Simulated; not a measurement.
**How well the gap of Te2Mo (P6_3/mmc) can be computed**

Aim: a best estimate of the quasiparticle gap of Te2Mo (P6_3/mmc), with each correction and its cost laid out.

Main program and level: unnamed code; density functionals, hybrids, G0W0, plane waves, PAW.

**Experimental background.**

- Gap 0.83 ± 0.05 eV: smallest (indirect) gap from electron and hole threshold voltage difference; ionic-liquid gated field-effect transistor; 270 K; film (exfoliated flakes 20-40 nm thick on SiO2/Si) (“Surface transport and band gap structure of exfoliated 2H-MoTe2 crystals”, 2014, arxiv:1407.1219).

- Gap 1.06 eV: direct gap at K (A transition); photoreflectance; 295 K; bulk crystal (commercial Bridgman-grown bulk crystal) (“Photoacoustic and modulated reflectance studies of indirect and direct band gap in van der Waals crystals”, 2017, pmc:5684221).

- Gap 0.88 ± 0.05 eV: indirect optical gap from extrapolated square root of absorption; phonon energy not resolved; optical transmission spectroscopy; 300 K; bulk crystal (exfoliated flakes 32 nm to 20 um thick, from chemical vapour transport crystal) (“Surface transport and band gap structure of exfoliated 2H-MoTe2 crystals”, 2014, arxiv:1407.1219).

- Gap 0.94 eV: indirect optical gap from PL (phonon-assisted emission peak); photoluminescence; 300 K; bulk crystal (thick exfoliated flake, about 50 layers or more) (“Direct versus indirect band gap emission and exciton-exciton annihilation in atomically thin molybdenum ditelluride (MoTe2)”, 2016, arxiv:1602.03071).

- Gap 1.03 eV: direct optical gap (A exciton hot luminescence) from PL; photoluminescence; 300 K; bulk crystal (thick exfoliated flake, about 50 layers or more) (“Direct versus indirect band gap emission and exciton-exciton annihilation in atomically thin molybdenum ditelluride (MoTe2)”, 2016, arxiv:1602.03071).

This is a selection; 1 further report is not listed.

Report form: the programs' logs are mostly left out.

In doubt: masses and optical values from hybrid runs of this build are listed as unsure (step 12), which bears on the screening that GW takes from such a start.

### 1. The structure

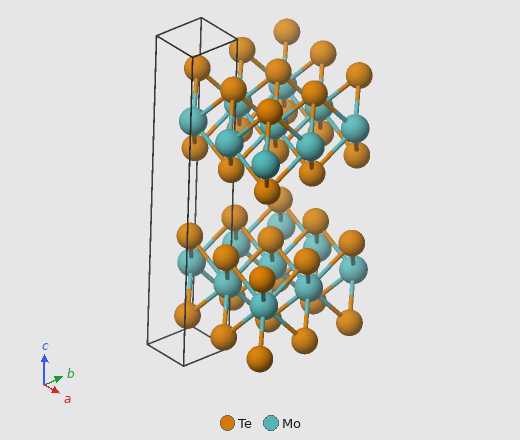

Start, viewed slightly off an axis; tellurium orange, molybdenum teal. 3×3×1 cells are drawn.

As a file:

```cif
data_structure
_symmetry_space_group_name_H-M 'P 1'
_symmetry_Int_Tables_number 1
_cell_length_a 3.5182
_cell_length_b 3.5182
_cell_length_c 13.9736
_cell_angle_alpha 90.000
_cell_angle_beta 90.000
_cell_angle_gamma 120.000
_cell_volume 149.79
loop_
_atom_site_label
_atom_site_type_symbol
_atom_site_fract_x
_atom_site_fract_y
_atom_site_fract_z
_atom_site_occupancy
Te1 Te 0.33333 0.66667 0.62100 1
Te2 Te 0.66667 0.33333 0.12100 1
Te3 Te 0.33333 0.66667 0.87900 1
Te4 Te 0.66667 0.33333 0.37900 1
Mo5 Mo 0.33333 0.66667 0.25000 1
Mo6 Mo 0.66667 0.33333 0.75000 1
```

The cell and positions come from the Crystallography Open Database and are kept as given unless a step says otherwise. Spin-orbit coupling is left out unless a step names it. The default PAW set here is soft_2. Its files were made with PBE.

### 2. PBE bands

Levels along a band path, at the cheap level, show where the edges lie and whether the meshes to come will hold them.

This step: DFT, PBE, plane waves, PAW.

Contents of input.yaml:

```yaml
crystal:
  lattice:
    - [3.5182, 0.0, 0.0]
    - [-1.7591, 3.0468505756, 0.0]
    - [0.0, 0.0, 13.9736]
  atoms:
    - { symbol: Te, position: [0.3333333333, 0.6666666667, 0.621] }
    - { symbol: Te, position: [0.6666666667, 0.3333333333, 0.121] }
    - { symbol: Te, position: [0.3333333333, 0.6666666667, 0.879] }
    - { symbol: Te, position: [0.6666666667, 0.3333333333, 0.379] }
    - { symbol: Mo, position: [0.3333333333, 0.6666666667, 0.25] }
    - { symbol: Mo, position: [0.6666666667, 0.3333333333, 0.75] }
kpoints:
  mp_grid: { grid: [12, 12, 2] }
  band_path:
    path:
      - [[0.0, 0.0, 0.0], [0.4999999999997, 4.585325787641e-13, 0.0], [0.3333333333331, 0.333333333334, 0.0], [0.0, 0.0, 0.0], [0.0, 0.0, 0.5], [0.4999999999997, 4.585325787641e-13, 0.5], [0.3333333333331, 0.333333333334, 0.5], [0.0, 0.0, 0.5]]
      - [[0.4999999999997, 4.585325787641e-13, 0.5], [0.4999999999997, 4.585325787641e-13, 0.0]]
      - [[0.3333333333331, 0.333333333334, 0.5], [0.3333333333331, 0.333333333334, 0.0]]
    npoints: 10
hamiltonian:
  xc: pbe
scf:
  occupations: { method: fermi_dirac, width: 0.02 }
  n_extra_bands: 6
output:
  forces: true
  stress: true
  eigenvalues: true
  write_density: true
  write_potential: true
  elf: true
  volumetric_format: npy
```

Started as:

```console
$ dft run input.yaml --threads 3 --pin off --max-ram 64512MiB --backend cuda --events-out ev --progress --plain --runs-dir out --devices 1 --max-vram 24GiB  # rebuilt from the run's record
```

Elapsed: 6.1 s, on 1 × NVIDIA H100 80GB HBM3 (shared by 3 runs) with 3 threads of AMD EPYC 7R13 (Zen 3), shared host; peak memory 1.1 GiB; 8.1 s of CPU time.

Numbers from this step:

* pressure: 2.929 GPa
* filled bands: 46
* gap: 0.7093 eV
* valence top at: Γ
* conduction bottom at: k = (0.200, 0.200, 0.000)
* least direct gap: 1.041 eV

The gap is indirect, with the least direct gap 0.33 eV higher.

The electronic bands at the labelled points (eV, zero at the top of the highest nominally filled band):

| point | band 43 | band 44 | band 45 | band 46 | band 47 | band 48 | band 49 | band 50 |
| --- | --- | --- | --- | --- | --- | --- | --- | --- |
| Γ | -1.01 | -1.01 | -0.32 | 0.00 | 2.90 | 2.90 | 3.03 | 3.03 |
| M | -1.01 | -0.96 | -0.60 | -0.31 | 1.26 | 1.32 | 1.46 | 1.79 |
| K | -1.83 | -1.83 | -0.31 | -0.07 | 0.97 | 0.97 | 1.16 | 2.17 |
| Γ | -1.01 | -1.01 | -0.32 | 0.00 | 2.90 | 2.90 | 3.03 | 3.03 |
| A | -1.03 | -1.03 | -0.08 | -0.08 | 2.94 | 2.94 | 2.94 | 2.94 |
| L | -0.97 | -0.97 | -0.46 | -0.46 | 1.29 | 1.29 | 1.64 | 1.64 |
| H | -1.99 | -1.99 | -0.21 | -0.21 | 0.98 | 0.98 | 1.63 | 1.63 |
| A | -1.03 | -1.03 | -0.08 | -0.08 | 2.94 | 2.94 | 2.94 | 2.94 |
| jump to L | -0.97 | -0.97 | -0.46 | -0.46 | 1.29 | 1.29 | 1.64 | 1.64 |
| M | -1.01 | -0.96 | -0.60 | -0.31 | 1.26 | 1.32 | 1.46 | 1.79 |
| jump to H | -1.99 | -1.99 | -0.21 | -0.21 | 0.98 | 0.98 | 1.63 | 1.63 |
| K | -1.83 | -1.83 | -0.31 | -0.07 | 0.97 | 0.97 | 1.16 | 2.17 |

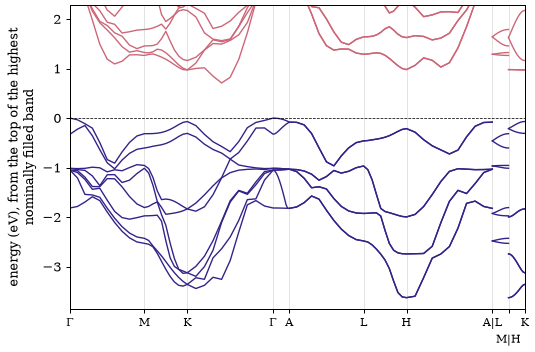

Electronic bands along the path; lines of filled and empty bands in two colours.

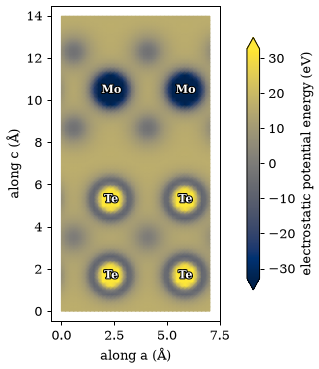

Electrostatic potential energy in the ac plane at fractional y = 0.333, with atoms of Te and Mo within 0.2 Å of it. With pseudopotentials it is smooth inside the atoms' cores, unlike the true potential.

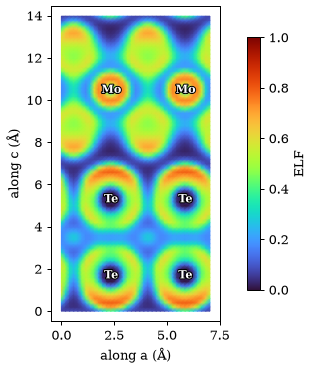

ELF in the ac plane at fractional y = 0.333, with atoms of Te and Mo within 0.2 Å of it. It is the smooth field of the valence electrons, not physical close to the nuclei.

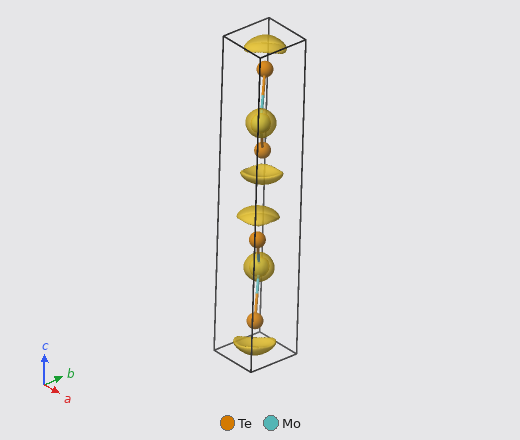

Surface of ELF = 0.71.

### 3. LDA

A second semilocal functional shows how much of the gap hangs on that choice alone.

This step: DFT, LDA, plane waves, PAW.

Contents of input.yaml:

```yaml
crystal:
  lattice:
    - [3.5182, 0.0, 0.0]
    - [-1.7591, 3.0468505756, 0.0]
    - [0.0, 0.0, 13.9736]
  atoms:
    - { symbol: Te, position: [0.3333333333, 0.6666666667, 0.621] }
    - { symbol: Te, position: [0.6666666667, 0.3333333333, 0.121] }
    - { symbol: Te, position: [0.3333333333, 0.6666666667, 0.879] }
    - { symbol: Te, position: [0.6666666667, 0.3333333333, 0.379] }
    - { symbol: Mo, position: [0.3333333333, 0.6666666667, 0.25] }
    - { symbol: Mo, position: [0.6666666667, 0.3333333333, 0.75] }
kpoints:
  mp_grid: { grid: [12, 12, 2] }
  band_path:
    path:
      - [0.0, 0.0, 0.0]
      - [0.5, 0.0, 0.0]
      - [0.3333333333, 0.3333333333, 0.0]
      - [0.0, 0.0, 0.5]
      - [0.5, 0.0, 0.5]
      - [0.3333333333, 0.3333333333, 0.5]
      - [0.2, 0.2, 0.0]
    npoints: 1
hamiltonian:
  xc: lda
scf:
  occupations: { method: fixed }
  n_extra_bands: 6
output:
  forces: true
  stress: true
  eigenvalues: true
```

Run time: 5.8 s. Hardware: 1 × NVIDIA H100 80GB HBM3 (shared by 3 runs) with 3 threads; peak memory 1 GiB; 7.6 s of CPU time.

Numbers from this step:

```
pressure             : -3.031 GPa
gap                  : 0.6822 eV
valence top at       : Γ
conduction bottom at : k = (0.200, 0.200, 0.000)
least direct gap     : 1.034 eV
```

The gap stands −0.03 eV against PBE.

### 4. PBE+SOC

Spin-orbit coupling can split or shift the edges; a non-collinear run measures by how much.

This step: DFT, PBE with spin-orbit coupling, plane waves, PAW.

Changes to input.yaml since step 3:

```diff
@@ -25,6 +25,9 @@
 hamiltonian:
-  xc: lda
+  xc: pbe
 scf:
-  occupations: { method: fixed }
-  n_extra_bands: 6
+  occupations: { method: fermi_dirac, width: 0.02 }
+  n_extra_bands: 12
+magnetization:
+  noncollinear: true
+  spin_orbit: true
 output:
```

It took 6.8 s on 1 × NVIDIA H100 80GB HBM3 (shared by 3 runs) with 3 threads; peak memory 1.1 GiB; 11 s of CPU time.

This step gave:

| Property | Result |
| --- | --- |
| pressure | 3.008 GPa |
| gap | 0.6943 eV |
| valence top at | Γ |
| conduction bottom at | k = (0.200, 0.200, 0.000) |
| least direct gap | 0.9747 eV |

The gap stands −0.02 eV against PBE.

### 5. r2SCAN

The meta-GGA depends on the orbitals through the kinetic-energy density, which usually opens the gap somewhat.

This step: DFT, r2SCAN, plane waves, PAW.

Changes to input.yaml since step 4:

```diff
@@ -25,9 +25,6 @@
 hamiltonian:
-  xc: pbe
+  xc: r2scan
 scf:
-  occupations: { method: fermi_dirac, width: 0.02 }
-  n_extra_bands: 12
-magnetization:
-  noncollinear: true
-  spin_orbit: true
+  occupations: { method: fixed }
+  n_extra_bands: 6
 output:
```

The job ended after 6.8 s (1 × NVIDIA H100 80GB HBM3 (shared by 3 runs) with 3 threads; peak memory 1.2 GiB).

This step gave:

* pressure: 2.237 GPa
* gap: 0.8208 eV
* valence top at: Γ
* conduction bottom at: k = (0.200, 0.200, 0.000)
* least direct gap: 1.126 eV

The gap stands +0.11 eV against PBE.

### 6. HSE06

HSE06 mixes in a quarter of exact exchange at short range. Exchange couples all pairs of k points, which makes a full band path dear, so levels are read on the mesh and at chosen points.

This step: DFT, HSE06, plane waves, PAW.

Changes to input.yaml since step 5:

```diff
@@ -13,3 +13,3 @@
 kpoints:
-  mp_grid: { grid: [12, 12, 2] }
+  mp_grid: { grid: [6, 6, 2] }
   band_path:
@@ -25,3 +25,3 @@
 hamiltonian:
-  xc: r2scan
+  xc: hse06
 scf:
@@ -33 +33,5 @@
   eigenvalues: true
+  write_density: true
+  write_potential: true
+  elf: true
+  volumetric_format: npy
```

Wall time 48 s (1 × NVIDIA H100 80GB HBM3 (shared by 3 runs) with 3 threads); peak memory 2.9 GiB; 1.7 min of CPU time.

This step gave:

| Property | Result |
| --- | --- |
| gap | 1.108 eV |
| valence top at | Γ |
| conduction bottom at | k = (0.200, 0.200, 0.000) |
| least direct gap | 1.458 eV |

The gap stands +0.40 eV against PBE.

### 7. PBE0

PBE0 differs from HSE06 by long-range exchange, so the pair shows what that tail is worth.

This step: DFT, PBE0, plane waves, PAW.

Changes to input.yaml since step 6:

```diff
@@ -25,3 +25,3 @@
 hamiltonian:
-  xc: hse06
+  xc: pbe0
 scf:
```

Wall time 42 s (1 × NVIDIA H100 80GB HBM3 (shared by 3 runs) with 3 threads); peak memory 2.9 GiB.

This step gave:

```yaml
gap: 1.745 eV
valence_top_at: Γ
conduction_bottom_at: k = (0.200, 0.200, 0.000)
least_direct_gap: 2.103 eV
```

The gap stands +1.04 eV against PBE.

### 8. DDH-PBE0

Here the share of exact exchange is set once to one over ε∞ of the semilocal ground state, the screening that GW applies at long range.

This step: DFT, dielectric-dependent PBE0 (fraction 1/eps_inf of PBE), plane waves, PAW.

Changes to input.yaml since step 7:

```diff
@@ -12,2 +12,3 @@
     - { symbol: Mo, position: [0.6666666667, 0.3333333333, 0.75] }
+  host: atoms
 kpoints:
@@ -25,3 +26,6 @@
 hamiltonian:
-  xc: pbe0
+  xc:
+    exchange: pbe
+    correlation: pbe
+    exx: { coeff: inverse_dielectric }
 scf:
@@ -33,5 +37 @@
   eigenvalues: true
-  write_density: true
-  write_potential: true
-  elf: true
-  volumetric_format: npy
```

It took 61 s on 1 × NVIDIA H100 80GB HBM3 (shared by 3 runs) with 3 threads; peak memory 3.1 GiB.

Numbers from this step:

| Item | Value |
| --- | --- |
| gap | 0.9476 eV |
| valence top at | Γ |
| conduction bottom at | k = (0.200, 0.200, 0.000) |
| least direct gap | 1.286 eV |
| exact-exchange fraction | 0.05901 |

The gap stands +0.24 eV against PBE; the share of exchange is 0.059, one over an ε∞ of 16.9.

### 9. Dielectric tensor

ε∞ sets how strongly the crystal screens. Perturbation theory gives it with local fields and without a sum over empty bands.

This step: dielectric response by perturbation theory, PBE, plane waves, PAW.

Contents of input.yaml:

```yaml
crystal:
  lattice:
    - [3.5182, 0.0, 0.0]
    - [-1.7591, 3.0468505756, 0.0]
    - [0.0, 0.0, 13.9736]
  atoms:
    - { symbol: Te, position: [0.3333333333, 0.6666666667, 0.621] }
    - { symbol: Te, position: [0.6666666667, 0.3333333333, 0.121] }
    - { symbol: Te, position: [0.3333333333, 0.6666666667, 0.879] }
    - { symbol: Te, position: [0.6666666667, 0.3333333333, 0.379] }
    - { symbol: Mo, position: [0.3333333333, 0.6666666667, 0.25] }
    - { symbol: Mo, position: [0.6666666667, 0.3333333333, 0.75] }
kpoints:
  mp_grid: { grid: [9, 9, 2] }
hamiltonian:
  xc: pbe
scf:
  occupations: { method: fixed }
dielectric: {}
```

It took 57 s on 1 × NVIDIA H100 80GB HBM3 (shared by 3 runs) with 3 threads; peak memory 4.6 GiB; 2 min of CPU time.

Numbers from this step:

- stated error of ε∞: 0.092

One over ε∞ averages 0.06, well under the quarter of exact exchange in PBE0, which by this rule of thumb may open the gap too far.

High-frequency dielectric tensor:

```
20.02  0.00  0.00
 0.00 20.02  0.00
 0.00  0.00 10.81
```

### 10. G0W0, 6×6×2 mesh, 340 empty bands, screening to 100 eV

Now the one-shot GW correction: screening in the RPA, then the self-energy of the levels asked for.

This step: G0W0 on PBE, plane waves, PAW.

Changes to input.yaml since step 9:

```diff
@@ -13,3 +13,3 @@
 kpoints:
-  mp_grid: { grid: [9, 9, 2] }
+  mp_grid: { grid: [6, 6, 2] }
 hamiltonian:
@@ -18,2 +18,7 @@
   occupations: { method: fixed }
-dielectric: {}
+gw:
+  n_empty_bands: 340
+  ecut_chi: 100.0
+  qp_bands: [v2, c2]
+  qp_kpoints: band_edges
+  screening: { model: contour_deformation }
```

Run time: 19 s. Hardware: 1 × NVIDIA H100 80GB HBM3 (shared by 3 runs) with 3 threads; peak memory 1.7 GiB; 30 s of CPU time.

Numbers from this step:

* bands summed: 386
* RPA ε∞ on this mesh (eigenvalues): 10.70, 19.78, 19.78
* plane waves in the screening matrix: 329
* G0W0 gap on the mesh: 0.9815 eV
* k of the valence top: 0, 0, 0
* k of the conduction bottom: 0.1667, 0.1667, 0
* starting gap on the mesh: 0.8260 eV
* least direct G0W0 gap on the computed points: 1.311 eV

The gap on the mesh goes from 0.83 eV to 0.98 eV, a correction of +0.16 eV. Between the two edge states, bare exchange in place of the xc potential would open the gap by 4.04 eV, and correlation takes back 3.89 eV. The start differs from the 0.71 eV found before because this mesh misses an edge.

### 11. G0W0, 6×6×2 mesh, 962 empty bands, screening to 200 eV

Bands and screening cutoff are moved together, since each hides the error of the other.

Changes to input.yaml since step 10:

```diff
@@ -19,4 +19,4 @@
 gw:
-  n_empty_bands: 340
-  ecut_chi: 100.0
+  n_empty_bands: 962
+  ecut_chi: 200.0
   qp_bands: [v2, c2]
```

Wall time 64 s (1 × NVIDIA H100 80GB HBM3 (shared by 3 runs) with 3 threads); peak memory 4.2 GiB.

Numbers from this step:

| Property | Result |
| --- | --- |
| bands summed | 1008 |
| RPA ε∞ on this mesh (eigenvalues) | 10.65, 19.52, 19.52 |
| plane waves in the screening matrix | 939 |
| q-points in the mesh | 72 |
| G0W0 gap on the mesh | 1.016 eV |
| k of the valence top | 0, 0, 0 |
| k of the conduction bottom | 0.1667, 0.1667, 0 |
| starting gap on the mesh | 0.8260 eV |
| Z at the valence top | 0.7211 |
| Z at the conduction bottom | 0.7348 |
| least direct G0W0 gap on the computed points | 1.306 eV |

Against the run with 6×6×2 mesh, 340 empty bands, screening to 100 eV, the gap moves by +0.03 eV.

Limits: finite bands, cutoff and mesh; no spin-orbit coupling; coarse k mesh. v1 is the top filled band, c1 the lowest empty one. Levels before and after the correction, in eV, zero at the valence-band top of each column:

|  | conduction bottom | valence top |
| --- | --- | --- |
| Kohn-Sham | 0.83 | 0.00 |
| G0W0 | 1.02 | 0.00 |

|  | level | occupation | energy (eV) |
| --- | --- | --- | --- |
| Kohn-Sham | Γ v2 | 2 | -0.323 |
| Kohn-Sham | Γ v1 | 2 | 0.000 |
| Kohn-Sham | Γ c1-c2 | 0 | 2.902 |
| Kohn-Sham | (0.167 0.167 0) v2 | 2 | -0.825 |
| Kohn-Sham | (0.167 0.167 0) v1 | 2 | -0.676 |
| Kohn-Sham | (0.167 0.167 0) c1 | 0 | 0.826 |
| Kohn-Sham | (0.167 0.167 0) c2 | 0 | 1.570 |
| G0W0 | Γ v2 | 2 | -0.756 |
| G0W0 | Γ v1 | 2 | 0.000 |
| G0W0 | Γ c1-c2 | 0 | 3.009 |
| G0W0 | (0.167 0.167 0) v2 | 2 | -0.799 |
| G0W0 | (0.167 0.167 0) v1 | 2 | -0.674 |
| G0W0 | (0.167 0.167 0) c1 | 0 | 1.016 |
| G0W0 | (0.167 0.167 0) c2 | 0 | 1.775 |

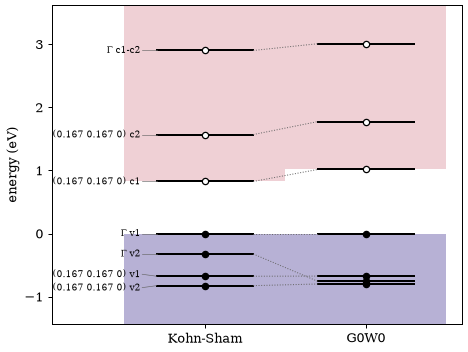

Levels before and after the correction. Shaded: valence and conduction bands. Filled marks are occupied levels, open marks empty ones.

The parts of the quasiparticle energy at the two band edges (eV; QP = start + Σx + Σc − Vxc):

| run | edge | start | Σx | Σc | Vxc | Z | QP |
| --- | --- | --- | --- | --- | --- | --- | --- |
| 386 bands | valence top | 12.48 | -18.83 | 0.42 | -18.52 | 0.73 | 12.59 |
| 386 bands | conduction bottom | 13.30 | -13.10 | -3.46 | -16.84 | 0.74 | 13.57 |
| 1008 bands | valence top | 12.48 | -18.83 | 0.17 | -18.52 | 0.72 | 12.34 |
| 1008 bands | conduction bottom | 13.30 | -13.10 | -3.68 | -16.84 | 0.73 | 13.36 |

### 12. G0W0@HSE06, 6×6×2 mesh, 962 empty bands, screening to 200 eV

The same correction from a different start measures what one shot leaves open.

This step: G0W0 on HSE06, plane waves, PAW.

Changes to input.yaml since step 11:

```diff
@@ -15,3 +15,3 @@
 hamiltonian:
-  xc: pbe
+  xc: hse06
 scf:
```

It took 3 min on 1 × NVIDIA H100 80GB HBM3 (shared by 3 runs) with 3 threads; peak memory 4.3 GiB.

Numbers from this step:

```
bands summed                                 : 1008
RPA ε∞ on this mesh (eigenvalues)            : 8.235, 14.97, 14.97
plane waves in the screening matrix          : 939
G0W0 gap on the mesh                         : 1.187 eV
k of the valence top                         : 0, 0, 0
k of the conduction bottom                   : 0.1667, 0.1667, 0
starting gap on the mesh                     : 1.238 eV
least direct G0W0 gap on the computed points : 1.439 eV
```

Against the run with 6×6×2 mesh, 962 empty bands, screening to 200 eV on PBE, the gap moves by +0.17 eV, while the start moved by +0.41 eV.

[end of part 1 of 2]

[Paths, hosts, dates, memory and timing lines, banners, echoed tables and standing remarks are left out of the program output.]

[Logs are printed without paths, hosts, clocks, repeated set-up lines and the standing remarks that a program may print on its own settings, such as how far it seeks lower states.]

[Runs of the session that timed out or met a known fault of the program may be left out.]

[Cells called generated may have been cut or substituted from an entry of the Crystallography Open Database or the Materials Project.]

[Hosts, paths, dates, database ids (printed as entryN), source tags and the programs' standing remarks are cut or masked in the printed files.]
